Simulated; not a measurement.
# Mg3GeN: a trial structure relaxed, part 2 of 2

The task: take a trial cell of Mg3GeN to zero force and stress.

DFT PBE, scalar-relativistic, plane waves, PAW.

## (4) Final relaxation

The end of the coarse run is made exact in the group found at a tolerance of 0.06 Å and reduced to its primitive cell.

File input.yaml:

```yaml
crystal:
  lattice:
    - [4.2269433635, 0.0, 0.0]
    - [-2.1134716817, 3.6606403331, 0.0]
    - [0.0, 0.0, 5.8056536814]
  atoms:
    - { symbol: Mg, position: [0.0, 0.0, 0.7805310645] }
    - { symbol: Mg, position: [0.0, 0.0, 0.2194689355] }
    - { symbol: Mg, position: [0.6666666667, 0.3333333333, 0.5] }
    - { symbol: Ge, position: [0.3333333333, 0.6666666667, 0.5] }
    - { symbol: "N", position: [0.6666666667, 0.3333333333, 0.0] }
basis:
  ecutwfc: 420
kpoints:
  mp_grid: { grid: [12, 12, 8] }
hamiltonian:
  xc: pbe
scf:
  occupations: { method: gaussian, width: 0.1 }
output:
  forces: true
  stress: true
  eigenvalues: true
  write_density: true
  write_potential: true
  elf: true
  volumetric_format: npy
relax:
  adjacent_minimum: "off"
  f_tol: 0.01
  max_steps: 80
  cell: { stress_tol: 0.05 }
```

The run is started by

```bash
> dft run input.yaml --threads 1 --pin off --max-ram 2560MiB --backend cpu --events-out ev --progress --plain --runs-dir out
```

What it wrote, shortened:

```text
Warning: RAYON_NUM_THREADS=1 ignored (pool sized by the plan → 1); use --threads N
[...]
Pseudopotentials: kind: paw
Pseudopotential: Mg, paw, valence charge 10, recommended cutoff 420 eV (normal), Mg.paw
Pseudopotential: Ge, paw, valence charge 14, recommended cutoff 420 eV (normal), Ge.paw
Pseudopotential: N, paw, valence charge 5, recommended cutoff 420 eV (normal), N.paw
Functional definition: PBE
[...]
Crystal: 5 atoms, lattice volume = 89.833 Å³
Basis set: ecut = 420 eV, 1741 PW (Γ), exchange–correlation on 60×60×80 points (8 copies of the dense FFT grid, shifted against one another)
Bands: 30, of which v1, the nominal top of the filled ones, is band 25 counted from 1 (24 counted from 0)
Symmetry: 12 space group operations
Space group: P-6m2 (ITA 187), of the structure as read, at distance tolerance 4.5e-5 Å
k-points: 95 of 1152 (time reversal used)
[...]
        0.000000      -0.002085       0.000000
        0.000000       0.000000       0.031059
  P = ⅓ Tr σ = 0.0090 GPa (0.090 kbar)
--- Band table (eV; the first three rows and the last of 95) ---
[...]
--- Relaxed structure (4 steps of the walk, 4 accepted, 1 SCFs on fresh bases) ---
  F+E_penalty+E_count = -10447.88710737 eV   max|allowed force component| = 3.426e-3 eV/Å   (the final SCF, on the basis selected at the relaxed cell)
  cell:  # Å, volume = 90.5117 Å³
    - [4.197016523513491, -2.8663161619561365e-11, 0.0]
    - [-2.098508261731922, 3.6347229294800627, 0.0]
    - [0.0, 0.0, 5.933248189651343]
  atoms:
    - { symbol: Mg, position: [-3.330669073907781e-17, -1.480297366145334e-17, 0.7846096840271929] }
    - { symbol: Mg, position: [-3.330669073907781e-17, -1.480297366145334e-17, 0.21539031597280697] }
    - { symbol: Mg, position: [0.6666666666666665, 0.33333333333333315, 0.4999999999999999] }
    - { symbol: Ge, position: [0.3333333333333332, 0.6666666666666665, 0.4999999999999999] }
    - { symbol: N, position: [0.6666666666666665, 0.33333333333333315, -1.493994966953048e-20] }
```

Wall time 2.2 min (1 thread of Arm Neoverse V2, shared host); peak memory 0.48 GiB.

Step by step:

```
step  energy from step 1 (eV/cell)  largest force component (eV/Å)  pressure (GPa)  volume (Å³)
   1                        0.0000                          0.0281            0.09        89.83
   2                       -0.0023                          0.0187           -0.12        90.35
   3                       -0.0034                          0.0598            0.38        89.98
   4                       -0.0040                          0.0034            0.00        90.51
   5                       -0.0046                          0.0034            0.01        90.51
```

Step 1 is the start. Step 5 repeats the geometry before it on a plane-wave basis chosen anew for that cell, so its energy need not be comparable with the rows above.

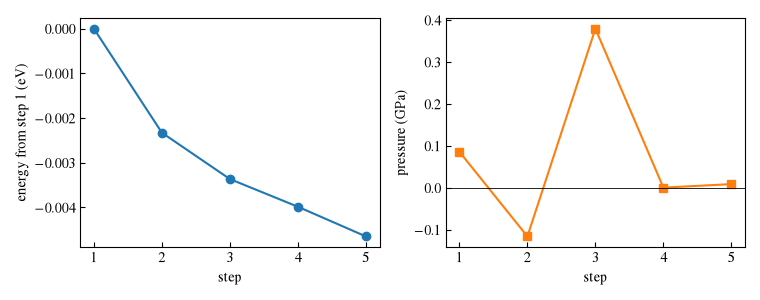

Energy and pressure along the relaxation.

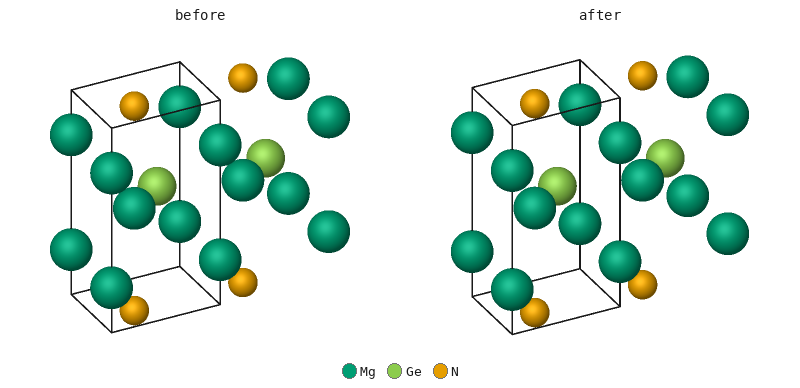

The structure before (left) and after (right) the relaxation, drawn at the same scale.

|  | before | after | change |
| --- | --- | --- | --- |
| a (Å) | 4.227 | 4.197 | -0.7 % |
| b (Å) | 4.227 | 4.197 | -0.7 % |
| c (Å) | 5.806 | 5.933 | +2.2 % |
| volume (Å³/atom) | 17.97 | 18.10 | +0.8 % |
| shortest distance (Å) | 2.440 | 2.423 | -0.7 % |
| space group (0.01 Å) | P-6m2 | P-6m2 | same |

Forces and stress were held to the start's 12 operations: a distortion of lower symmetry was not tested.

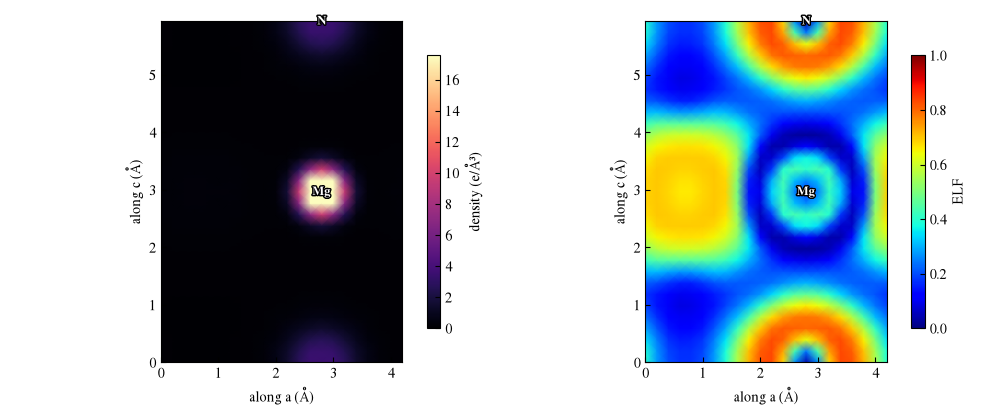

Density (left) and ELF (right) in a lattice plane of the grid's cell (edges 4.20 and 5.93 Å, at 0.333 of the third edge), which holds Mg and N. Only atoms in the plane are labelled; the density scale stops at 17.56 e/Å³. Both are smooth fields of the valence electrons: close to the nuclei they are not physical.

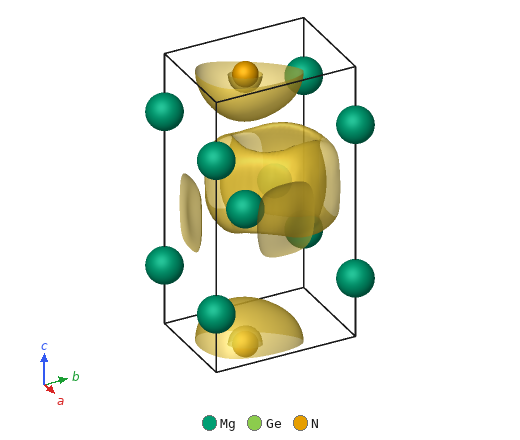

Surface of ELF = 0.64, drawn in one cell.

Maxima of ELF outside the ion cores: 0.86 in the shell around N, 0.7 Å from N; 0.70 between the atoms, 1.3 Å from Ge; 0.70 beside Ge, off the lines to its neighbours, 1.3 Å from Ge.

## (5) A run with other settings

input.yaml: that of step 4 with these lines changed.

```diff
@@ -19,10 +19,7 @@
   occupations: { method: gaussian, width: 0.1 }
+  max_iter: 60
 output:
   forces: true
+  eigenvaluess: true
   stress: true
-  eigenvalues: true
-  write_density: true
-  write_potential: true
-  elf: true
-  volumetric_format: npy
 relax:
```

The run is started by

```bash
> dft run input.yaml --threads 1 --pin off --max-ram 2560MiB --backend cpu --events-out ev --progress --plain --runs-dir out
```

What it wrote:

```text
Error: YAML parse error: error: line 23 column 3: unknown field `eigenvaluess`, expected one of write_density, write_potential, write_potential_components, volumetric_format, write_bands, fatbands, populations, hubbard, elf, band_densities, bader, dos, optics, efg, charged_corrections, wannier, polarization, topological_invariants, transmission, current_voltage, crpa, pair_interaction, rpa_energy, embedding, core_levels, xc_energy_on_converged_density, boltztrap, local_orbitals, orbitals, eigenstates, states_by_energy, atomic_orbital_hamiltonian, active_space, given_orbital_levels, support_matrices, forces, stress, cutoff_correction, eigenvalues, band_residual_tolerance, publish_guard_bands
  --> <input>:23:3
   |
21 | output:
22 |   forces: true
23 |   eigenvaluess: true
   |   ^ unknown field `eigenvaluess`, expected one of write_density, write_potential, write_potential_components, volumetric_format, write_bands, fatbands, populations, hubbard, elf, band_densities, bader, dos, optics, efg, charged_corrections, wannier, polarization, topological_invariants, transmission, current_voltage, crpa, pair_interaction, rpa_energy, embedding, core_levels, xc_energy_on_converged_density, boltztrap, local_orbitals, orbitals, eigenstates, states_by_energy, atomic_orbital_hamiltonian, active_space, given_orbital_levels, support_matrices, forces, stress, cutoff_correction, eigenvalues, band_residual_tolerance, publish_guard_bands
24 |   stress: true
25 | relax:
   |
```

It took 0.02 s on 1 thread of Arm Neoverse V2, shared host; peak memory 0.022 GiB.

## (6) What went wrong

The run ended at the input check. It says: «line 23 column 3: unknown field `eigenvaluess`, expected one of write_density, write_potential, write_potential_components, volumetric_format, ...»

The suspect setting: output.eigenvaluess is true. One keyword is written wrongly, so the input can't be read.

The cure: write the keyword in its listed form.

## (7) Summary of results

This closing draws on all 2 parts. Changes of volume or cell count from the first structure of part 1.

| quantity | value |
| --- | --- |
| symmetry at the end (tolerance 0.05 Å) | space group P-6m2 (No. 187) |
| conventional cell | a = 4.197 Å, b = 4.197 Å, c = 5.933 Å, α = 90.00°, β = 90.00°, γ = 120.00° |
| volume | 18.10 Å³/atom |
| energy over the elements (uncorrected; H, N, O, F and Cl as molecules) | +0.50 eV/atom |
| gap on the mesh | none (metal) |

The space group P-6m2 (No. 187) is kept, and the volume per atom grows by 23.3 % from the first guess. With a positive formation energy it can't be a ground state. No finished test with a distortion of lower symmetry is shown, so the end may be a saddle point. The final runs have no spin polarisation, so no magnetic state was tried and one may lie lower.
